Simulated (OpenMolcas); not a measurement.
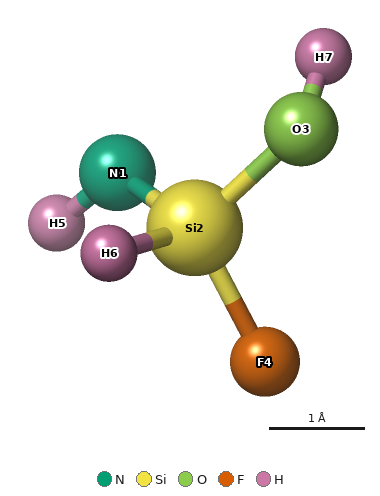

The structure (ball-and-stick view, seen at a tilt; atoms are numbered from 1 in the order of the input).

**Single-point calculation, with input and output: SiNH₃OF (part 1 of 2)**

SiNH₃OF, multiplicity 2, SMILES [NH][SiH](O)F, computed with RPBE/6-31G**, UKS, in an applied electric field (OpenMolcas 26.06).

Some settings of this run were made unusual or wrong on purpose. The geometry comes from this level: GFN2-xTB.

### Input file
```
&GATEWAY
  Coord
  7
  angstrom
  N       -0.546340       0.896620      -0.923180
  Si      -0.090000      -0.120460       0.347090
  O        1.426430      -0.630320       0.175610
  F       -1.018910      -1.430380       0.477020
  H       -1.480240       1.222910      -1.099240
  H       -0.205990       0.528880       1.648270
  H        1.915060      -0.467250      -0.625570
  Basis
  6-31G**
  Group
  Full
  RICD

&SEWARD

&FFPT
  Dipole
  Z 0.01

&SCF
  UHF
  Spin
  2
  KSDFT
  2
  1.0 GGA_X_RPBE
  1.0 GGA_C_PBE
  Thresholds
  0.01 0.1 0.1 1
  PrOrbitals
  1 1
```

Launched with:
```bash
export MOLCAS_MEM=1860
pymolcas run.inp > run.log
```

### What the program printed
```
--- Start Module: gateway ---

                                              &GATEWAY

                       available to each process: 1.9 GB of memory, 1 thread

++    Symmetry information:
      ---------------------

                    Character Table for C1

                             E
                    a        1  x, y, xy, Rz, z, xz, Ry, yz, Rx, I
--

++    Basis set information:
      ----------------------

      Basis set label: N.6-31G**.........

      Electronic valence basis set:
      ------------------
      Associated Effective Charge   7.000000 au
      Associated Actual Charge      7.000000 au
      Nuclear Model: Point charge

      Shell  nPrim  nBasis  Cartesian Spherical Contaminant
         s      10       3        X
         p       4       2        X
         d       1       1        X

      Basis set label: SI.6-31G**.........

      Electronic valence basis set:
      ------------------
      Associated Effective Charge  14.000000 au
      Associated Actual Charge     14.000000 au
      Nuclear Model: Point charge

      Shell  nPrim  nBasis  Cartesian Spherical Contaminant
         s      16       4        X
         p      10       3        X
         d       1       1        X

      Basis set label: O.6-31G**.........

      Electronic valence basis set:
      ------------------
      Associated Effective Charge   8.000000 au
      Associated Actual Charge      8.000000 au
      Nuclear Model: Point charge

      Shell  nPrim  nBasis  Cartesian Spherical Contaminant
         s      10       3        X
         p       4       2        X
         d       1       1        X

      Basis set label: F.6-31G**.........

      Electronic valence basis set:
      ------------------
      Associated Effective Charge   9.000000 au
      Associated Actual Charge      9.000000 au
      Nuclear Model: Point charge

      Shell  nPrim  nBasis  Cartesian Spherical Contaminant
         s      10       3        X
         p       4       2        X
         d       1       1        X

      Basis set label: H.6-31G**.........

      Electronic valence basis set:
      ------------------
      Associated Effective Charge   1.000000 au
      Associated Actual Charge      1.000000 au
      Nuclear Model: Point charge

      Shell  nPrim  nBasis  Cartesian Spherical Contaminant
         s       4       2        X
         p       1       1        X
--

++    Molecular structure info:
      -------------------------

                    ************************************************
                    **** Cartesian Coordinates / bohr, angstrom ****
                    ************************************************

     Center  Label                x              y              z                     x              y              z
        1      N1              -1.032433       1.694366      -1.744557             -0.546340       0.896620      -0.923180
        2      SI2             -0.170075      -0.227636       0.655905             -0.090000      -0.120460       0.347090
        3      O3               2.695562      -1.191132       0.331855              1.426430      -0.630320       0.175610
        4      F4              -1.925461      -2.703026       0.901437             -1.018910      -1.430380       0.477020
        5      H5              -2.797248       2.310965      -2.077263             -1.480240       1.222910      -1.099240
        6      H6              -0.389265       0.999438       3.114779             -0.205990       0.528880       1.648270
        7      H7               3.618939      -0.882975      -1.182156              1.915060      -0.467250      -0.625570

                    ***************************************
                    *    InterNuclear Distances / bohr    *
                    ***************************************

               1 N1            2 SI2           3 O3            4 F4            5 H5            6 H6
    1 N1       0.000000
    2 SI2      3.193740        0.000000
    3 O3       5.151265        3.040594        0.000000
    4 F4       5.209208        3.044539        4.895314        0.000000
    5 H5       1.898805        4.562536        6.945466        5.896845        0.000000
    6 H6       4.950731        2.756777        4.696746        4.578977        5.871608        0.000000
    7 H7       5.347358        4.261991        1.799949        6.196315        7.222875        6.170318

               7 H7
    7 H7       0.000000

                    *******************************************
                    *    InterNuclear Distances / angstrom    *
                    *******************************************

               1 N1            2 SI2           3 O3            4 F4            5 H5            6 H6
    1 N1       0.000000
    2 SI2      1.690054        0.000000
    3 O3       2.725932        1.609013        0.000000
    4 F4       2.756594        1.611101        2.590489        0.000000
    5 H5       1.004804        2.414390        3.675382        3.120476        0.000000
    6 H6       2.619814        1.458823        2.485411        2.423090        3.107121        0.000000
    7 H7       2.829700        2.255348        0.952492        3.278949        3.822181        3.265192

               7 H7
    7 H7       0.000000
--

            Nuclear Potential Energy            177.13452648 au

--- Stop Module: gateway /rc=_RC_ALL_IS_WELL_ ---

--- Start Module: seward ---

                                              &SEWARD

                       available to each process: 1.9 GB of memory, 1 thread

               SEWARD will generate:
                  Multipole Moment integrals up to order  2
                  Kinetic Energy integrals
                  Nuclear Attraction integrals (point charge)
                  One-Electron Hamiltonian integrals
                  Velocity integrals
                  Orbital angular momentum around ( -0.1531  -0.6325   0.2026 )
                  Velocity quadrupole around ( -0.1531  -0.6325   0.2026 )
                  RI decomposed two-electron repulsion integrals stored Cholesky style
                   - acCD auxiliary basis
                   - CD Threshold:   1.00E-04

                   Integrals are discarded if absolute value <: 1.00E-14
                   Integral cutoff threshold is set to       <: 1.00E-16

            Nuclear Potential Energy            177.13452648 au

      Basis set specifications :
      Symmetry species         a
      Basis functions           79

--- Stop Module: seward /rc=_RC_ALL_IS_WELL_ ---

--- Start Module: ffpt ---

                                               &FFPT

                       available to each process: 1.9 GB of memory, 1 thread

      Header of the ONEINT file:
      --------------------------

      Cartesian coordinates in angstrom:
      -----------------------------------------------------
      No.  Label        X            Y            Z
      -----------------------------------------------------
       1   N1        -0.54634000   0.89662000  -0.92318000
       2   SI2       -0.09000000  -0.12046000   0.34709000
       3   O3         1.42643000  -0.63032000   0.17561000
       4   F4        -1.01891000  -1.43038000   0.47702000
       5   H5        -1.48024000   1.22291000  -1.09924000
       6   H6        -0.20599000   0.52888000   1.64827000
       7   H7         1.91506000  -0.46725000  -0.62557000
      -----------------------------------------------------
      Nuclear repulsion energy =  177.13452648

      The following tasks will be executed:
      -------------------------------------

      FFPT    DIPO    COMP    COMP0   Z= 0.010000

--- Stop Module: ffpt /rc=_RC_ALL_IS_WELL_ ---

--- Start Module: scf ---

                                                &SCF

                       available to each process: 1.9 GB of memory, 1 thread

++    Input section:
      --------------

      Header of the integral files:

      Cartesian coordinates in angstrom:
      -----------------------------------------------------
      No.  Label        X            Y            Z
      -----------------------------------------------------
       1   N1        -0.54634000   0.89662000  -0.92318000
       2   SI2       -0.09000000  -0.12046000   0.34709000
       3   O3         1.42643000  -0.63032000   0.17561000
       4   F4        -1.01891000  -1.43038000   0.47702000
       5   H5        -1.48024000   1.22291000  -1.09924000
       6   H6        -0.20599000   0.52888000   1.64827000
       7   H7         1.91506000  -0.46725000  -0.62557000
      -----------------------------------------------------
      Nuclear repulsion energy =  177.12739041
--

++    Orbital specifications:
      -----------------------

      Symmetry species               1
                                     a
      Frozen orbitals                0
      Occupied orbitals alpha       21
      Occupied orbitals beta        20
      Secondary orbitals alpha      58
      Secondary orbitals beta       59
      Deleted orbitals               0
      Total number of orbitals      79
      Number of basis functions     79
--

      Molecular charge                           0.000

      Numerical integration parameters
      --------------------------------
      Radial quadrature type:                         MHL
      Size of radial grid:                            75
      Lebedev angular grid:                           29
      Angular grid pruned with the crowding factor:  3.00E+00
                                 and fading factor:  6.00E+00
      Screening threshold for integral computation:   1.00E-11
      Radial quadrature accuracy:                     1.00E-25
      Maximum batch size:                             128
      AO values are stored on disk
      The same grid will be used for all iterations.

      DFT functional specifications
      -----------------------------
      Using Libxc version: 6.2.2
      Please cite the following reference:
      S. Lehtola, C. Steigemann, M. J.T. Oliveira, and M. A.L. Marques.,  SoftwareX 7, 1–5 (2018) doi:10.1016/j.softx.2017.11.002

      * Hammer, Hansen, and Norskov
        - B. Hammer, L. B. Hansen, and J. K. Nørskov.,  Phys. Rev. B 59, 7413 (1999) doi:10.1103/PhysRevB.59.7413
      * Perdew, Burke & Ernzerhof
        - J. P. Perdew, K. Burke, and M. Ernzerhof.,  Phys. Rev. Lett. 77, 3865 (1996) doi:10.1103/PhysRevLett.77.3865
        - J. P. Perdew, K. Burke, and M. Ernzerhof.,  Phys. Rev. Lett. 78, 1396 (1997) doi:10.1103/PhysRevLett.78.1396

++    Optimization specifications:
      ----------------------------

      SCF Algorithm: LK-RI/DF USCF
      LK screening threshold:                     4.50E-02
      Local-Exchange (LK) algorithm.
       - the density matrix is decomposed
      D(i)-D(i-1) density differences are used
      Number of density matrices in core                 5
      Maximum number of NDDO SCF iterations            400
      Maximum number of HF SCF iterations              400
      Threshold for SCF energy change             1.00E-02
      Threshold for density matrix                1.00E-01
      Threshold for Fock matrix                   1.00E-01
      Threshold for linear dependence             1.00E-09
      Threshold at which DIIS is turned on        1.50E-01
      Maximum depth in the DIIS procedure                5
      Maximum depth in the BFGS Hessian update          30
      Threshold at which QNR/C2DIIS is turned on  7.50E-02
      Threshold for Norm(delta) (QNR/C2DIIS)      1.00E+00
      All orbitals punched on: UHFORB
--

      Input vectors read from INPORB
      Orbital file label: *Guess orbitals

++ Convergence information
                               UHF [...]      iterations: Energy and convergence statistics
```

The OpenMolcas run behind this (7 atoms in its input) took 3.3 s on one thread of Intel Xeon 6975P-C (Granite Rapids). The host was shared with other jobs.
